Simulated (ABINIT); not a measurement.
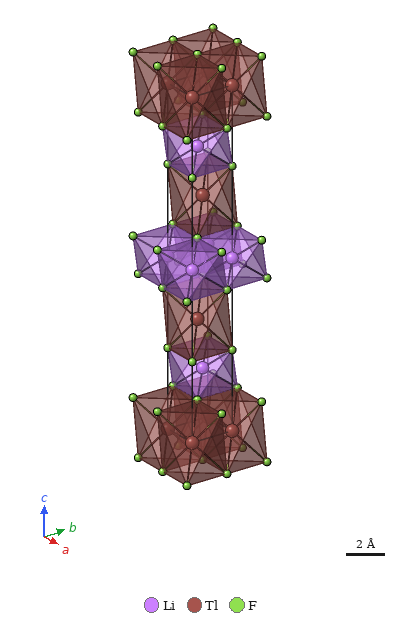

**Figure 1.** The input geometry (polyhedral view of the cell 3 times as large as that of the calculation, set on its symmetry axes, seen slightly off an axis; polyhedra are completed across the faces of the cell). An atom can appear more than once, as a periodic image.

# Effective mass calculation, with input and output: LiTlF₂ (part 1 of 3)

The run: effective mass calculation of LiTlF₂ (4 atoms in the cell). Method and program: Kohn-Sham DFT of a periodic cell, LDA, JTH PAW LDA v2.0, no spin polarisation (ABINIT 10.8.3).

The structure was made by swapping elements on the sites of another compound; it need not be a known phase. The geometry was changed: volume scaled by 0.96.

The input:
```
# Datasets
ndtset 3

# Pseudopotentials
pp_dirpath "./"
pseudos "Li.LDA_PW-JTH.xml, Tl.LDA_PW-JTH.xml, F.LDA_PW-JTH.xml"

# Structure
acell 3*1.0 Angstrom
rprim
     1.7349548811     1.0016766665     6.3294174853
    -1.7349548811     1.0016766665     6.3294174853
     0.0000000000    -2.0033533330     6.3294174853
ntypat 3
znucl 3 81 9
natom 4
typat 1 2 3 3
chkprim 0
chksymtnons 0
tolsym 1.0e-6
xred
            1/2            1/2            1/2
            0.0            0.0            0.0
   0.7660902100   0.7660902100   0.7660902100
   0.2339097900   0.2339097900   0.2339097900

# Plane-wave basis
ecut 19.0
pawecutdg 38.0

# Exchange and correlation
ixc 7

# Bands and occupations
occopt 1

# SCF cycle
nstep 80
diemac 6.0

# Output
iomode 3
prteig 0
prtebands 0

# Dataset 1: ground state
kptopt1 1
ngkpt1 6 6 6
nshiftk1 1
shiftk1 0.0 0.0 0.0
nband1 15
tolvrs1 1.0e-11
prtden1 1
prtwf1 0

# Datasets 2 and 3: the band edges
kptopt2 0
nkpt2 2
kpt2
  -0.2857142900 0.2857142900 0.0
  -0.4285714300 0.4285714300 0.0
istwfk2 2*1
nband2 20
getden2 1
kptopt3 0
nkpt3 2
kpt3
  -0.2857142900 0.2857142900 0.0
  -0.4285714300 0.4285714300 0.0
istwfk3 2*1
nband3 20
getden3 1

# Dataset 2: bands at fixed density
iscf2 -2
nbdbuf2 2
tolwfr2 1.0e-20
nstep2 200

# Dataset 3: effective masses
iscf3 -3
getwfk3 2
rfelfd3 2
rfdir3 1 1 1
nqpt3 1
qpt3 0.0 0.0 0.0
tolwfr3 1.0e-20
nbdbuf3 2
nstep3 200
efmas3 1
efmas_bands3 15 15 16 16
efmas_calc_dirs3 1
efmas_n_dirs3 5
efmas_dirs3
  1 0 0
  0 1 0
  0 0 1
  1 1 0
  1 1 1
efmas_ntheta3 60
prtwf3 0
prtden3 0
prtpot3 0
```

Command:
```bash
abinit run.abi > log 2>&1
```

Log:
```
.Version 10.8.3 of ABINIT
 DATASET    1 : space group R-3 m (#166); Bravais hR (rhombohedral)
================================================================================
 Values of the parameters that define the memory need for DATASET  1.
     intxc =       0    ionmov =       0      iscf =      17    lmnmax =      18
     lnmax =       6     mgfft =      50  mpssoang =       3    mqgrid =    3001
     natom =       4  nloc_mem =       2    nspden =       1   nspinor =       1
    nsppol =       1      nsym =      12    n1xccc =       1    ntypat =       3
    occopt =       1   xclevel =       1
       mpw =        1782          nfft =      125000          nkpt =          32
 PAW method is used; the additional fine FFT grid is defined by:
   mgfftf=        72    nfftf =    373248
================================================================================
================================================================================

 DATASET    2 : space group R-3 m (#166); Bravais hR (rhombohedral)
================================================================================
 Values of the parameters that define the memory need for DATASET  2.
     intxc =       0    ionmov =       0      iscf =      -2    lmnmax =      18
     lnmax =       6     mgfft =      50  mpssoang =       3    mqgrid =    3001
     natom =       4  nloc_mem =       2    nspden =       1   nspinor =       1
    nsppol =       1      nsym =      12    n1xccc =       1    ntypat =       3
    occopt =       1   xclevel =       1
       mpw =        1754          nfft =      125000          nkpt =           2
 PAW method is used; the additional fine FFT grid is defined by:
   mgfftf=        72    nfftf =    373248
================================================================================
================================================================================

 DATASET    3 : space group R-3 m (#166); Bravais hR (rhombohedral)
================================================================================
 Values of the parameters that define the memory need for DATASET  3 (RF).
     intxc =       0      iscf =      -3    lmnmax =      18     lnmax =       6
     mgfft =      50  mpssoang =       3    mqgrid =    3001     natom =       4
  nloc_mem =       2    nspden =       1   nspinor =       1    nsppol =       1
      nsym =      12    n1xccc =       1    ntypat =       3    occopt =       1
   xclevel =       1
      nfft =      125000          nkpt =           2
================================================================================
================================================================================

--------------------------------------------------------------------------------
------------- Echo of variables that govern the present computation ------------
--------------------------------------------------------------------------------
 -outvars: echo values of preprocessed input variables --------
            acell      1.8897261259E+00  1.8897261259E+00  1.8897261259E+00 Bohr
              amu      6.94100000E+00  2.04383300E+02  1.89984032E+01
          chkprim           0
      chksymtnons           0
           diemac      6.00000000E+00
             ecut      1.90000000E+01 Hartree
           getden1          0
           getden2          1
           getden3          1
           getwfk1          0
           getwfk2          0
           getwfk3          2
             iscf1         17
             iscf2         -2
             iscf3         -3
              ixc           7
           jdtset        1    2    3
           kptopt1          1
           kptopt2          0
           kptopt3          0
         kptrlatt        6    0    0      0    6    0      0    0    6
          kptrlen1     3.93430748E+01
          kptrlen2     3.00000000E+01
          kptrlen3     3.00000000E+01
            natom           4
            nband1         15
            nband2         20
            nband3         20
           nbdbuf1          0
           nbdbuf2          2
           nbdbuf3          2
           ndtset           3
            ngfft          50      50      50
          ngfftdg          72      72      72
             nkpt1         32
             nkpt2          2
             nkpt3          2
             nqpt1          0
             nqpt2          0
             nqpt3          1
            nstep1         80
            nstep2        200
            nstep3        200
             nsym          12
           ntypat           3
        optdriver1          0
        optdriver2          0
        optdriver3          1
        pawecutdg      3.80000000E+01 Hartree
           prtden1          1
           prtden2          1
           prtden3          0
        prtebands           0
           prteig           0
            prtwf1          0
            prtwf2          1
            prtwf3          0
           rfelfd1          0
           rfelfd2          0
           rfelfd3          2
            rprim      1.7349548811E+00  1.0016766665E+00  6.3294174853E+00
                      -1.7349548811E+00  1.0016766665E+00  6.3294174853E+00
                       0.0000000000E+00 -2.0033533330E+00  6.3294174853E+00
           shiftk1     0.00000000E+00  0.00000000E+00  0.00000000E+00
           shiftk2     5.00000000E-01  5.00000000E-01  5.00000000E-01
           shiftk3     5.00000000E-01  5.00000000E-01  5.00000000E-01
          spgroup         166
           tolsym      1.00000000E-06
           tolvrs1     1.00000000E-11
           tolvrs2     0.00000000E+00
           tolvrs3     0.00000000E+00
           tolwfr1     0.00000000E+00
           tolwfr2     1.00000000E-20
           tolwfr3     1.00000000E-20
            typat      1  2  3  3
           useylm           1
           xangst      0.0000000000E+00  0.0000000000E+00  9.4941262279E+00
                       0.0000000000E+00  0.0000000000E+00  0.0000000000E+00
                       5.7481626254E-17 -1.1329266178E-16  1.4546714311E+01
                       7.0403137302E-18  1.1522954162E-17  4.4415381444E+00
            xcart      0.0000000000E+00  0.0000000000E+00  1.7941298376E+01
                       0.0000000000E+00  0.0000000000E+00  0.0000000000E+00
                       1.0862453089E-16 -2.1409210284E-16  2.7489306081E+01
                       1.3304264790E-17  2.1775227528E-17  8.3932906707E+00
             xred      5.0000000000E-01  5.0000000000E-01  5.0000000000E-01
                       0.0000000000E+00  0.0000000000E+00  0.0000000000E+00
                       7.6609021000E-01  7.6609021000E-01  7.6609021000E-01
                       2.3390979000E-01  2.3390979000E-01  2.3390979000E-01
            znucl        3.00000   81.00000    9.00000

================================================================================

 chkinp: Checking input parameters for consistency, jdtset=   1.

 chkinp: Checking input parameters for consistency, jdtset=   2.

 chkinp: Checking input parameters for consistency, jdtset=   3.

================================================================================
== DATASET  1 ==================================================================

--- !DatasetInfo
iteration_state: {dtset: 1, }
dimensions: {natom: 4, nkpt: 32, mband: 15, nsppol: 1, nspinor: 1, nspden: 1, mpw: 1782, }
cutoff_energies: {ecut:  19.0, pawecutdg:  38.0, }
electrons: {nelect:   3.00000000E+01, charge:   0.00000000E+00, occopt:   1.00000000E+00, tsmear:   1.00000000E-02, }
meta: {optdriver: 0, ionmov: 0, optcell: 0, iscf: 17, paral_kgb: 0, }
...

 Exchange-correlation functional for the present dataset will be:
  LDA: Perdew-Wang 92 LSD fit to Ceperley-Alder data - ixc=7
  J.P.Perdew and Y.Wang, PRB 45, 13244 (1992)

 Real(R)+Recip(G) space primitive vectors, cartesian coordinates (Bohr,Bohr^-1):
 R(1)=  3.2785896  1.8928946 11.9608656  G(1)=  0.1525046  0.0880486  0.0278687
 R(2)= -3.2785896  1.8928946 11.9608656  G(2)= -0.1525046  0.0880486  0.0278687
 R(3)=  0.0000000 -3.7857891 11.9608656  G(3)=  0.0000000 -0.1760971  0.0278687
 Unit cell volume ucvol=  4.4537654E+02 bohr^3
 Angles (23,13,12)=  3.02982029E+01  3.02982029E+01  3.02982029E+01 degrees

 Coarse grid specifications (used for wave-functions):

 getcut: wavevector=  0.0000  0.0000  0.0000  ngfft=  50  50  50
         ecut(hartree)=     19.000   => boxcut(ratio)=   2.03261

 Fine grid specifications (used for densities):

 getcut: wavevector=  0.0000  0.0000  0.0000  ngfft=  72  72  72
         ecut(hartree)=     38.000   => boxcut(ratio)=   2.06817

--- Pseudopotential description ------------------------------------------------
- pspini: atom type   1  psp file is ./Li.LDA_PW-JTH.xml
 Pseudopotential format is: paw10
 basis_size (lnmax)=  5 (lmn_size=  9), orbitals=   0   0   0   1   1
 Spheres core radius: rc_sph= 1.60264751
 Shapefunction is BESSEL type: shapef(r,l)=aa(1,l)*jl(q(1,l)*r)+aa(2,l)*jl(q(2,l)*r)
 Radius for shape functions =  1.30023672
 Compensation charge density is not taken into account in XC energy/potential

- pspini: atom type   2  psp file is ./Tl.LDA_PW-JTH.xml
 Pseudopotential format is: paw10
 basis_size (lnmax)=  6 (lmn_size= 18), orbitals=   0   0   1   1   2   2
 Spheres core radius: rc_sph= 2.41559714
 Shapefunction is BESSEL type: shapef(r,l)=aa(1,l)*jl(q(1,l)*r)+aa(2,l)*jl(q(2,l)*r)
 Radius for shape functions =  2.01775809
 Compensation charge density is not taken into account in XC energy/potential

- pspini: atom type   3  psp file is ./F.LDA_PW-JTH.xml
 Pseudopotential format is: paw10
 basis_size (lnmax)=  4 (lmn_size=  8), orbitals=   0   0   1   1
 Spheres core radius: rc_sph= 1.40288605
 Shapefunction is SIN type: shapef(r)=[sin(pi*r/rshp)/(pi*r/rshp)]**2
 Radius for shape functions =  1.20455331
 Compensation charge density is not taken into account in XC energy/potential

   1.15498704E+03                                ecore*ucvol(ha*bohr**3)
--------------------------------------------------------------------------------

================================================================================

--- !BeginCycle
iteration_state: {dtset: 1, }
solver: {iscf: 17, nstep: 80, nline: 4, wfoptalg: 10, }
tolerances: {tolvrs: 1.00E-11, }
...
```

Timing: the ABINIT run behind this (4 atoms in its input) needed 2.6 min on one thread of Intel Xeon 6975P-C (Granite Rapids). The host was shared with other jobs, which can slow a run.
